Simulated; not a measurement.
## Geometry relaxation of Sc₂Ga₅Cu₃ (part 1 of 2)

The run: geometry relaxation of Sc₂Ga₅Cu₃ (P-4m2, 10 atoms in the cell). Method and program: DFT PBEsol, scalar-relativistic, plane waves, PAW, no spin polarisation.

The structure derives from a Materials Project entry. It belongs to a series of runs on one base structure; here: La -> Sc on all its sites, cell and atoms relaxed. Figures and captions count atoms from 1; the log counts them from 0 in places.

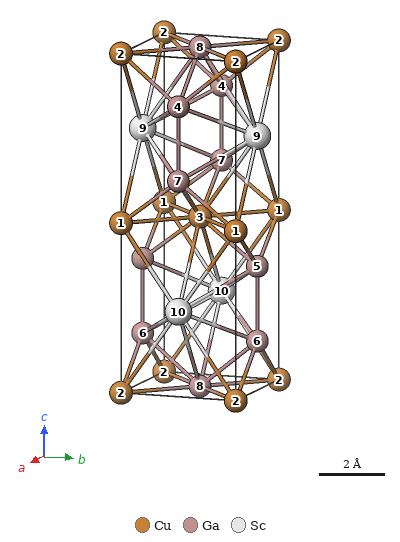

**Figure 1.** The structure as given in the input (ball-and-stick view of the cell of the calculation, seen slightly off an axis; atoms are numbered from 1 in the order of the input).

### Input file
```yaml
crystal:
  lattice:
    - [3.8181669056, 0.0, 0.0]
    - [0.0, 3.8181669056, 0.0]
    - [0.0, 0.0, 10.7528438799]
  atoms:
    - { symbol: Cu, position: [0.0, 0.0, 0.5] }
    - { symbol: Cu, position: [0.0, 0.0, 0.0] }
    - { symbol: Cu, position: [0.5, 0.5, 0.5] }
    - { symbol: Ga, position: [0.0, 0.5, 0.8550891219] }
    - { symbol: Ga, position: [0.5, 0.0, 0.3649689199] }
    - { symbol: Ga, position: [0.5, 0.0, 0.1449108781] }
    - { symbol: Ga, position: [0.0, 0.5, 0.6350310801] }
    - { symbol: Ga, position: [0.5, 0.5, 0.0] }
    - { symbol: Sc, position: [0.5, 0.0, 0.749479613] }
    - { symbol: Sc, position: [0.0, 0.5, 0.250520387] }
basis:
  ecutwfc: 420
kpoints:
  mp_grid: { grid: [8, 8, 4] }
hamiltonian:
  xc: pbesol
scf:
  occupations: { method: gaussian, width: 0.05 }
output:
  forces: true
  stress: true
  eigenvalues: true
relax:
  adjacent_minimum: "off"
  f_tol: 0.01
  max_steps: 50
  cell: { stress_tol: 0.1 }
```

Machine: 8 threads of Intel Xeon (Granite Rapids), 96 GiB of memory available, shared host.

Command:
```bash
dft run input.yaml --threads 8 --pin off --max-ram 14336MiB --backend cpu --events-out ev --progress --plain --runs-dir out
```

### What the program printed
```
Engine: dft, x86_64-unknown-linux-gnu
Pseudopotentials: kind: paw
Pseudopotential: Cu, paw, valence charge 19, recommended cutoff 420 eV (normal), Cu.paw
Pseudopotential: Ga, paw, valence charge 13, recommended cutoff 420 eV (normal), Ga.paw
Pseudopotential: Sc, paw, valence charge 11, recommended cutoff 420 eV (normal), Sc.paw
Functional definition: PBEsol
  exchange = pbesol_x
  correlation = pbesol_c
Crystal: 10 atoms, lattice volume = 156.759 Å³
Basis set: ecut = 420 eV, 3051 PW (Γ), exchange–correlation on 54×54×144 points (8 copies of the dense FFT grid, shifted against one another)
Bands: 87, of which v1, the nominal top of the filled ones, is band 72 counted from 1 (71 counted from 0)
Symmetry: 8 space group operations
Space group: P-4m2 (ITA 115), of the structure as read, at distance tolerance 5.4e-5 Å
k-points: 45 of 256 (time reversal used)
Non-local potential: Cu, projectors of the file, l = 0: 3, l = 1: 2, l = 2: 3, l = 3: 1
Non-local potential: Ga, projectors of the file, l = 0: 2, l = 1: 2, l = 2: 3, l = 3: 1
Non-local potential: Sc, projectors of the file, l = 0: 3, l = 1: 2, l = 2: 3, l = 3: 1
PAW form: soft (Blöchl's): semilocal exchange-correlation on the pseudo side does not see the compensation charge
PAW frozen core: Cu, regenerated for the run's functional, and the local potential with it (the file was generated under x = pbe(κ = 0.804, μ = 0.2195149727645171), c = pbe(β = 0.06672455060314922))
PAW frozen core: Ga, regenerated for the run's functional, and the local potential with it (the file was generated under x = pbe(κ = 0.804, μ = 0.2195149727645171), c = pbe(β = 0.06672455060314922))
PAW frozen core: Sc, regenerated for the run's functional, and the local potential with it (the file was generated under x = pbe(κ = 0.804, μ = 0.2195149727645171), c = pbe(β = 0.06672455060314922))
PAW one-centre angular grid: Cu, 590 points (default); XC on 64 Gauss nodes
PAW one-centre angular grid: Ga, 590 points (default); XC on 64 Gauss nodes
PAW one-centre angular grid: Sc, 590 points (default); XC on 64 Gauss nodes
Initial density: superposition of atomic densities (neutral atoms: chi_scale 0, normalization atom), corrected by the library's trained network
Initial wavefunctions: pseudopotential atomic-orbital guess
Functional: x = pbesol(κ = 0.804, μ = 0.12345679012345678), c = pbesol(β = 0.046)
SCF iter   1: F=—  HF=-42708.731430 eV  |F-HF|=—  |Δ(HF+E_count)|=         —  Δρ=9.48e-3  dr2=9.85e-2  ethr=1.77e-3  ⟨swp⟩=5.5  Hψ=12643  notcnv=0  defer=56
preconditioner: auto → Kerker (q_TF=auto, 2.690 Å⁻¹)  [metal: Δε(μ)=0.025 eV  Ē_g=13.748 eV  σ=0.050 eV  W_gap=0.27  n_scr=56 (ndim 8)  ℏωp=31.9 eV  f_vac=0.000  D(μ)=4.37/eV (n_scr^D=26)]
SCF iter   2: F=—  HF=-42708.713065 eV  |F-HF|=—  |Δ(HF+E_count)|=   1.84e-2  Δρ=1.91e-3  dr2=1.25e-2  ethr=6.84e-5  ⟨swp⟩=3.0  Hψ=8107  notcnv=0  defer=353
SCF iter   3: F=—  HF=-42708.711112 eV  |F-HF|=—  |Δ(HF+E_count)|=   1.95e-3  Δρ=1.43e-3  dr2=7.36e-3  ethr=8.66e-6  ⟨swp⟩=2.0  Hψ=4311  notcnv=0  defer=353
SCF iter   4: F=—  HF=-42708.709904 eV  |F-HF|=—  |Δ(HF+E_count)|=   1.21e-3  Δρ=2.63e-4  dr2=9.52e-4  ethr=5.11e-6  ⟨swp⟩=2.0  Hψ=4187  notcnv=0  defer=353
SCF iter   5: F=—  HF=-42708.709831 eV  |F-HF|=—  |Δ(HF+E_count)|=   7.38e-5  Δρ=1.71e-4  dr2=6.37e-5  ethr=6.61e-7  ⟨swp⟩=2.0  Hψ=3893  notcnv=0  defer=353
SCF iter   6: F=—  HF=-42708.709806 eV  |F-HF|=—  |Δ(HF+E_count)|=   2.47e-5  Δρ=1.26e-4  dr2=3.64e-5  ethr=4.42e-8  ⟨swp⟩=2.0  Hψ=6750  notcnv=0  defer=353
SCF iter   7: F=—  HF=-42708.709802 eV  |F-HF|=—  |Δ(HF+E_count)|=   4.11e-6  Δρ=3.88e-5  dr2=6.26e-6  ethr=2.53e-8  ⟨swp⟩=2.7  Hψ=6691  notcnv=0  defer=353
SCF iter   8: F=—  HF=-42708.709801 eV  |F-HF|=—  |Δ(HF+E_count)|=   3.77e-7  Δρ=8.55e-6  dr2=3.21e-7  ethr=4.35e-9  ⟨swp⟩=2.1  Hψ=4645  notcnv=0  defer=353
SCF iter   9: F=—  HF=-42708.709801 eV  |F-HF|=—  |Δ(HF+E_count)|=   3.20e-8  Δρ=5.88e-6  dr2=1.01e-7  ethr=6.94e-11  ⟨swp⟩=8.6  Hψ=17238  notcnv=0
SCF iter  10: F=-42708.709801 eV  HF=-42708.709801 eV  |F-HF|=8.95e-8  |Δ(HF+E_count)|=   3.14e-9  Δρ=6.53e-6  dr2=4.66e-8  ethr=6.94e-11  ⟨swp⟩=4.2  Hψ=12930  notcnv=0
SCF 1 converged in 10 iterations: F = -42708.709801 eV  dr2 = 4.66e-8
  greatest PAW one-centre occupation: 1.000 electrons in one spin orbital (limit 2), on the Cu atom at site 1 (counted from 0), in its partial waves of l = 0
relax step   1: F+E_penalty+E_count = -42708.70980140 eV  Δ(F+E_penalty+E_count) = +0.000e0 eV  max|allowed force component| = 9.612e-2 eV/Å  Δτ_max = 0.0000 Å  P = +0.459 GPa  Ω = 156.759 Å³  (10 SCF iters, dr2 threshold 1.00e-7 eV, accepted)
Crystal: 10 atoms, lattice volume = 157.784 Å³
Basis set: ecut = 420 eV, 3083 PW (Γ), exchange–correlation on 54×54×144 points (8 copies of the dense FFT grid, shifted against one another)
Initial density: handed on by an earlier stage of this run
Initial wavefunctions: those handed on with the density
iter 1 solved again at ethr=5.29e-5 eV; its pass at ethr=3.10e-3 eV (dr2=7.62e-2 eV) is discarded
SCF iter   1: F=—  HF=-42708.728939 eV  |F-HF|=—  |Δ(HF+E_count)|=         —  Δρ=3.26e-3  dr2=7.62e-2  ethr=5.29e-5  ⟨swp⟩=2.2  Hψ=15446  notcnv=0
preconditioner: auto → Kerker (q_TF=auto, 2.687 Å⁻¹)  [metal: Δε(μ)=0.002 eV  Ē_g=13.765 eV  σ=0.050 eV  W_gap=0.02  n_scr=56 (ndim 8)  ℏωp=31.8 eV  f_vac=0.000  D(μ)=4.42/eV (n_scr^D=26)]
SCF iter   2: F=—  HF=-42708.724977 eV  |F-HF|=—  |Δ(HF+E_count)|=   3.96e-3  Δρ=1.36e-3  dr2=3.10e-2  ethr=5.29e-5  ⟨swp⟩=1.0  Hψ=3915  notcnv=0
SCF iter   3: F=—  HF=-42708.722932 eV  |F-HF|=—  |Δ(HF+E_count)|=   2.04e-3  Δρ=1.51e-3  dr2=8.40e-3  ethr=2.15e-5  ⟨swp⟩=1.9  Hψ=4314  notcnv=0
SCF iter   4: F=—  HF=-42708.722077 eV  |F-HF|=—  |Δ(HF+E_count)|=   8.55e-4  Δρ=4.00e-4  dr2=7.49e-4  ethr=5.84e-6  ⟨swp⟩=2.0  Hψ=4624  notcnv=0
SCF iter   5: F=—  HF=-42708.721969 eV  |F-HF|=—  |Δ(HF+E_count)|=   1.08e-4  Δρ=9.12e-5  dr2=5.33e-5  ethr=5.20e-7  ⟨swp⟩=1.8  Hψ=4042  notcnv=0
SCF iter   6: F=—  HF=-42708.721971 eV  |F-HF|=—  |Δ(HF+E_count)|=   1.87e-6  Δρ=8.49e-5  dr2=1.17e-5  ethr=3.70e-8  ⟨swp⟩=2.0  Hψ=6054  notcnv=0
SCF iter   7: F=—  HF=-42708.721967 eV  |F-HF|=—  |Δ(HF+E_count)|=   3.59e-6  Δρ=3.39e-5  dr2=6.52e-6  ethr=8.16e-9  ⟨swp⟩=2.0  Hψ=6390  notcnv=0
SCF iter   8: F=-42708.721965 eV  HF=-42708.721966 eV  |F-HF|=7.35e-7  |Δ(HF+E_count)|=   1.03e-6  Δρ=1.31e-5  dr2=7.90e-7  ethr=6.94e-10  ⟨swp⟩=3.8  Hψ=15818  notcnv=0
SCF 2 converged in 8 iterations: F = -42708.721965 eV  dr2 = 7.90e-7
relax step   2: F+E_penalty+E_count = -42708.72196550 eV  Δ(F+E_penalty+E_count) = -1.216e-2 eV  max|allowed force component| = 1.063e-1 eV/Å  Δτ_max = 0.0162 Å  P = -0.106 GPa  Ω = 157.784 Å³  energy of the carried Pulay correction = -3.379e-4 eV  (8 SCF iters, dr2 threshold 1.00e-6 eV, accepted)
Crystal: 10 atoms, lattice volume = 157.899 Å³
Basis set: ecut = 420 eV, 3091 PW (Γ), exchange–correlation on 54×54×144 points (8 copies of the dense FFT grid, shifted against one another)
iter 1 solved again at ethr=7.38e-5 eV; its pass at ethr=3.10e-3 eV (dr2=1.06e-1 eV) is discarded
SCF iter   1: F=—  HF=-42708.739516 eV  |F-HF|=—  |Δ(HF+E_count)|=         —  Δρ=2.47e-3  dr2=1.07e-1  ethr=7.38e-5  ⟨swp⟩=2.1  Hψ=14957  notcnv=0
preconditioner: auto → Kerker (q_TF=auto, 2.687 Å⁻¹)  [metal: Δε(μ)=0.009 eV  Ē_g=13.745 eV  σ=0.050 eV  W_gap=0.10  n_scr=56 (ndim 8)  ℏωp=31.8 eV  f_vac=0.000  D(μ)=3.44/eV (n_scr^D=18)]
SCF iter   2: F=—  HF=-42708.734944 eV  |F-HF|=—  |Δ(HF+E_count)|=   4.57e-3  Δρ=1.65e-3  dr2=6.20e-2  ethr=7.38e-5  ⟨swp⟩=1.0  Hψ=3915  notcnv=0
SCF iter   3: F=—  HF=-42708.729528 eV  |F-HF|=—  |Δ(HF+E_count)|=   5.42e-3  Δρ=8.42e-4  dr2=4.58e-3  ethr=4.31e-5  ⟨swp⟩=1.9  Hψ=4146  notcnv=0
SCF iter   4: F=—  HF=-42708.729111 eV  |F-HF|=—  |Δ(HF+E_count)|=   4.17e-4  Δρ=4.32e-4  dr2=4.76e-4  ethr=3.18e-6  ⟨swp⟩=2.0  Hψ=5828  notcnv=0
SCF iter   5: F=—  HF=-42708.729023 eV  |F-HF|=—  |Δ(HF+E_count)|=   8.78e-5  Δρ=1.14e-4  dr2=1.42e-4  ethr=3.31e-7  ⟨swp⟩=2.2  Hψ=6562  notcnv=0
SCF iter   6: F=—  HF=-42708.729007 eV  |F-HF|=—  |Δ(HF+E_count)|=   1.59e-5  Δρ=5.73e-5  dr2=8.21e-6  ethr=9.88e-8  ⟨swp⟩=2.0  Hψ=4299  notcnv=0
SCF iter   7: F=—  HF=-42708.729007 eV  |F-HF|=—  |Δ(HF+E_count)|=   6.09e-7  Δρ=3.37e-5  dr2=1.37e-6  ethr=5.70e-9  ⟨swp⟩=2.0  Hψ=7116  notcnv=0
SCF iter   8: F=—  HF=-42708.729006 eV  |F-HF|=—  |Δ(HF+E_count)|=   3.98e-7  Δρ=2.15e-5  dr2=9.59e-7  ethr=4.90e-10  ⟨swp⟩=6.8  Hψ=17372  notcnv=0
SCF iter   9: F=-42708.729006 eV  HF=-42708.729006 eV  |F-HF|=1.44e-7  |Δ(HF+E_count)|=   1.34e-7  Δρ=7.45e-6  dr2=1.31e-7  ethr=4.90e-10  ⟨swp⟩=4.0  Hψ=12251  notcnv=0
SCF 3 converged in 9 iterations: F = -42708.729006 eV  dr2 = 1.31e-7
relax step   3: F+E_penalty+E_count = -42708.72900614 eV  Δ(F+E_penalty+E_count) = -7.041e-3 eV  max|allowed force component| = 6.878e-2 eV/Å  Δτ_max = 0.0289 Å  P = -0.043 GPa  Ω = 157.899 Å³  energy of the carried Pulay correction = -3.757e-4 eV  (9 SCF iters, dr2 threshold 7.06e-7 eV, accepted)
Crystal: 10 atoms, lattice volume = 158.115 Å³
Basis set: ecut = 420 eV, 3107 PW (Γ), exchange–correlation on 54×54×144 points (8 copies of the dense FFT grid, shifted against one another)
iter 1 solved again at ethr=4.71e-5 eV; its pass at ethr=3.10e-3 eV (dr2=6.78e-2 eV) is discarded
SCF iter   1: F=—  HF=-42708.738316 eV  |F-HF|=—  |Δ(HF+E_count)|=         —  Δρ=2.35e-3  dr2=6.78e-2  ethr=4.71e-5  ⟨swp⟩=2.6  Hψ=16787  notcnv=0
preconditioner: auto → Kerker (q_TF=auto, 2.686 Å⁻¹)  [metal: Δε(μ)=0.005 eV  Ē_g=13.742 eV  σ=0.050 eV  W_gap=0.05  n_scr=56 (ndim 8)  ℏωp=31.8 eV  f_vac=0.000  D(μ)=4.12/eV (n_scr^D=26)]
SCF iter   2: F=—  HF=-42708.735005 eV  |F-HF|=—  |Δ(HF+E_count)|=   3.31e-3  Δρ=1.52e-3  dr2=4.02e-2  ethr=4.71e-5  ⟨swp⟩=1.0  Hψ=3915  notcnv=0
SCF iter   3: F=—  HF=-42708.731396 eV  |F-HF|=—  |Δ(HF+E_count)|=   3.61e-3  Δρ=9.98e-4  dr2=5.71e-3  ethr=2.79e-5  ⟨swp⟩=1.9  Hψ=4056  notcnv=0
SCF iter   4: F=—  HF=-42708.730590 eV  |F-HF|=—  |Δ(HF+E_count)|=   8.06e-4  Δρ=4.80e-4  dr2=7.87e-4  ethr=3.96e-6  ⟨swp⟩=2.0  Hψ=6641  notcnv=0
SCF iter   5: F=—  HF=-42708.730520 eV  |F-HF|=—  |Δ(HF+E_count)|=   7.00e-5  Δρ=1.37e-4  dr2=9.49e-5  ethr=5.46e-7  ⟨swp⟩=2.0  Hψ=5310  notcnv=0
SCF iter   6: F=—  HF=-42708.730534 eV  |F-HF|=—  |Δ(HF+E_count)|=   1.46e-5  Δρ=9.82e-5  dr2=1.25e-5  ethr=6.59e-8  ⟨swp⟩=2.0  Hψ=5552  notcnv=0
SCF iter   7: F=—  HF=-42708.730532 eV  |F-HF|=—  |Δ(HF+E_count)|=   2.28e-6  Δρ=3.77e-5  dr2=3.49e-6  ethr=8.66e-9  ⟨swp⟩=2.0  Hψ=6275  notcnv=0
SCF iter   8: F=—  HF=-42708.730531 eV  |F-HF|=—  |Δ(HF+E_count)|=   1.01e-6  Δρ=1.42e-5  dr2=8.14e-7  ethr=2.43e-9  ⟨swp⟩=2.0  Hψ=5801  notcnv=0
SCF iter   9: F=-42708.730531 eV  HF=-42708.730531 eV  |F-HF|=9.22e-8  |Δ(HF+E_count)|=   1.18e-7  Δρ=6.94e-6  dr2=7.02e-8  ethr=2.05e-10  ⟨swp⟩=6.2  Hψ=15672  notcnv=0
SCF 4 converged in 9 iterations: F = -42708.730531 eV  dr2 = 7.02e-8
relax step   4: F+E_penalty+E_count = -42708.73053091 eV  Δ(F+E_penalty+E_count) = -1.525e-3 eV  max|allowed force component| = 6.194e-2 eV/Å  Δτ_max = 0.0306 Å  P = +0.050 GPa  Ω = 158.115 Å³  energy of the carried Pulay correction = -4.466e-4 eV  (9 SCF iters, dr2 threshold 2.96e-7 eV, accepted)
Crystal: 10 atoms, lattice volume = 158.063 Å³
iter 1 solved again at ethr=8.55e-6 eV; its pass at ethr=3.10e-3 eV (dr2=1.23e-2 eV) is discarded
SCF iter   1: F=—  HF=-42708.732699 eV  |F-HF|=—  |Δ(HF+E_count)|=         —  Δρ=9.72e-4  dr2=1.21e-2  ethr=8.55e-6  ⟨swp⟩=2.1  Hψ=16394  notcnv=0
preconditioner: auto → Kerker (q_TF=auto, 2.686 Å⁻¹)  [metal: Δε(μ)=0.012 eV  Ē_g=13.722 eV  σ=0.050 eV  W_gap=0.14  n_scr=56 (ndim 8)  ℏωp=31.8 eV  f_vac=0.000  D(μ)=4.40/eV (n_scr^D=26)]
SCF iter   2: F=—  HF=-42708.732161 eV  |F-HF|=—  |Δ(HF+E_count)|=   5.38e-4  Δρ=6.19e-4  dr2=6.95e-3  ethr=8.42e-6  ⟨swp⟩=1.0  Hψ=3915  notcnv=0
SCF iter   3: F=—  HF=-42708.731540 eV  |F-HF|=—  |Δ(HF+E_count)|=   6.21e-4  Δρ=4.36e-4  dr2=8.05e-4  ethr=4.82e-6  ⟨swp⟩=1.9  Hψ=4030  notcnv=0
SCF iter   4: F=—  HF=-42708.731457 eV  |F-HF|=—  |Δ(HF+E_count)|=   8.31e-5  Δρ=1.85e-4  dr2=1.04e-4  ethr=5.59e-7  ⟨swp⟩=2.0  Hψ=5496  notcnv=0
SCF iter   5: F=—  HF=-42708.731461 eV  |F-HF|=—  |Δ(HF+E_count)|=   4.76e-6  Δρ=5.65e-5  dr2=1.12e-5  ethr=7.20e-8  ⟨swp⟩=2.0  Hψ=6266  notcnv=0
SCF iter   6: F=—  HF=-42708.731461 eV  |F-HF|=—  |Δ(HF+E_count)|=   8.48e-7  Δρ=5.10e-5  dr2=2.95e-6  ethr=7.75e-9  ⟨swp⟩=2.0  Hψ=6563  notcnv=0
SCF iter   7: F=—  HF=-42708.731459 eV  |F-HF|=—  |Δ(HF+E_count)|=   1.32e-6  Δρ=1.14e-5  dr2=4.66e-7  ethr=2.05e-9  ⟨swp⟩=2.0  Hψ=6691  notcnv=0
SCF iter   8: F=-42708.731459 eV  HF=-42708.731459 eV  |F-HF|=3.81e-8  |Δ(HF+E_count)|=   5.47e-8  Δρ=4.62e-6  dr2=5.67e-8  ethr=1.66e-10  ⟨swp⟩=4.7  Hψ=14645  notcnv=0
SCF 5 converged in 8 iterations: F = -42708.731459 eV  dr2 = 5.67e-8
relax step   5: F+E_penalty+E_count = -42708.73145912 eV  Δ(F+E_penalty+E_count) = -9.282e-4 eV  max|allowed force component| = 6.762e-3 eV/Å  Δτ_max = 0.0139 Å  P = -0.013 GPa  Ω = 158.063 Å³  energy of the carried Pulay correction = -4.296e-4 eV  (8 SCF iters, dr2 threshold 2.40e-7 eV, accepted)
Initial wavefunctions: pseudopotential atomic-orbital guess (no wavefunctions were taken with the density)
iter 1 solved again at ethr=3.11e-8 eV; its pass at ethr=3.10e-3 eV (dr2=4.48e-5 eV) is discarded
SCF iter   1: F=—  HF=-42708.731699 eV  |F-HF|=—  |Δ(HF+E_count)|=         —  Δρ=5.03e-4  dr2=8.55e-6  ethr=3.11e-8  ⟨swp⟩=3.1  Hψ=24095  notcnv=0
preconditioner: auto → Kerker (q_TF=auto, 2.686 Å⁻¹)  [metal: Δε(μ)=0.006 eV  Ē_g=13.727 eV  σ=0.050 eV  W_gap=0.06  n_scr=56 (ndim 8)  ℏωp=31.8 eV  f_vac=0.000  D(μ)=4.32/eV (n_scr^D=26)]
SCF iter   2: F=—  HF=-42708.731839 eV  |F-HF|=—  |Δ(HF+E_count)|=   1.40e-4  Δρ=2.56e-4  dr2=2.30e-6  ethr=5.94e-9  ⟨swp⟩=1.0  Hψ=3915  notcnv=0
SCF iter   3: F=—  HF=-42708.731872 eV  |F-HF|=—  |Δ(HF+E_count)|=   3.31e-5  Δρ=1.02e-5  dr2=8.68e-8  ethr=1.59e-9  ⟨swp⟩=1.0  Hψ=3915  notcnv=0
SCF iter   4: F=—  HF=-42708.731872 eV  |F-HF|=—  |Δ(HF+E_count)|=   4.09e-8  Δρ=1.35e-6  dr2=6.92e-9  ethr=6.03e-11  ⟨swp⟩=2.0  Hψ=6398  notcnv=0
SCF iter   5: F=—  HF=-42708.731872 eV  |F-HF|=—  |Δ(HF+E_count)|=  7.28e-11  Δρ=5.75e-7  dr2=1.94e-9  ethr=4.81e-12  ⟨swp⟩=2.2  Hψ=6867  notcnv=0
SCF iter   6: F=-42708.731872 eV  HF=-42708.731872 eV  |F-HF|=3.13e-10  |Δ(HF+E_count)|=  2.76e-10  Δρ=2.54e-7  dr2=3.16e-10  ethr=1.00e-12  ⟨swp⟩=3.1  Hψ=14264  notcnv=0
SCF 6 converged in 6 iterations: F = -42708.731872 eV  dr2 = 3.16e-10
relax step   6: F+E_penalty+E_count = -42708.73187206 eV  Δ(F+E_penalty+E_count) = -4.129e-4 eV  max|allowed force component| = 6.787e-3 eV/Å  Δτ_max = 0.0000 Å  P = -0.014 GPa  Ω = 158.063 Å³  stress off target by 2.64e-2 GPa  SCF on the basis re-selected at this cell (its energy is not comparable with the rows above)  (6 SCF iters)
```

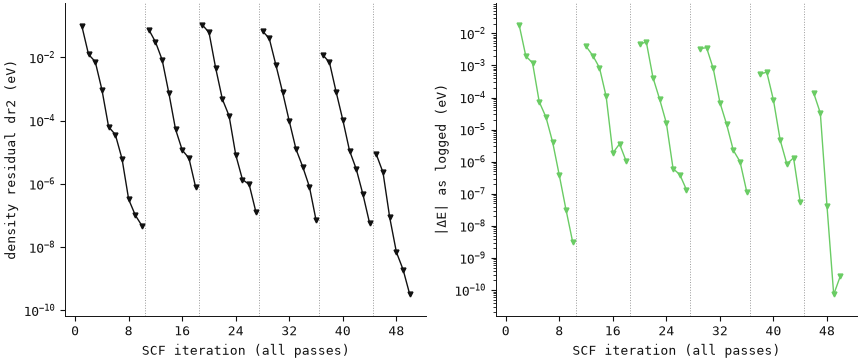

**Figure 2.** Convergence of the self-consistent field: density residual dr2 and size of the energy change against the SCF iteration. The dotted lines part the SCF passes of the relaxation: geometry steps, rejected trials and re-solves on a re-selected basis. The 6 passes take 6 to 10 iterations each, 50 in all.

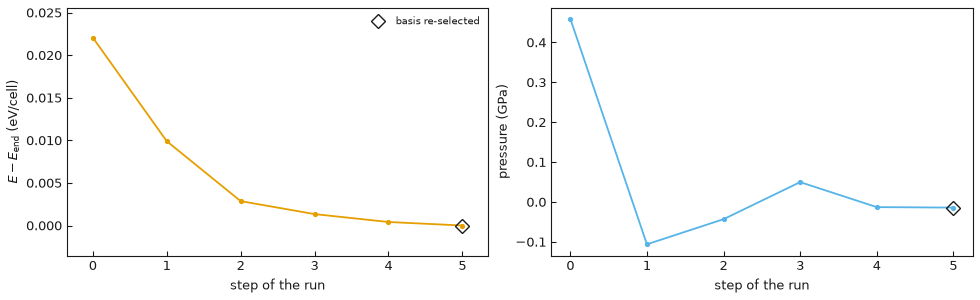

**Figure 3.** Progress of the relaxation, step by step (the first geometry is step 0 here and step 1 in the log).

The PBEsol cell relaxation behind this (10 atoms in its input) took 39 s of wall time on 8 threads of Intel Xeon 6975P-C (Granite Rapids). The machine was shared, so the time is rough. The program was a development build.
